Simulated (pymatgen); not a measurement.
# Reading strain from powder lines: CuAgO₂

CuAgO₂ (space group C2/m, No. 12), with a = 6.076 Å, b = 2.809 Å, c = 5.873 Å and β = 108.0°. Kinematic patterns for Cu Kα₁ radiation (1.5406 Å), computed for this cell and for copies with all axes scaled by −2.0 % and +2.0 %.

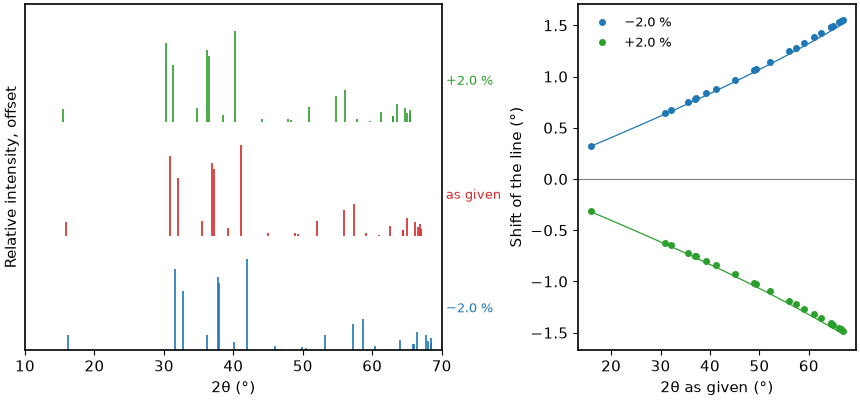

When every axis shrinks by 2.0 %, (001) at 15.85° moves by 0.33° and (004) at 66.95° by 1.55°. Differentiating Bragg's law gives Δ(2θ) = −2 tan θ · Δd/d (the curves on the right), so the same strain shifts lines at high angles most. That's why lattice constants are best taken from them.

Measured cost of the runs behind these results (pymatgen, X-ray powder pattern, CuAgO2): 3 runs, 1.6 s each, on 1 thread of Arm Neoverse V1, shared host.
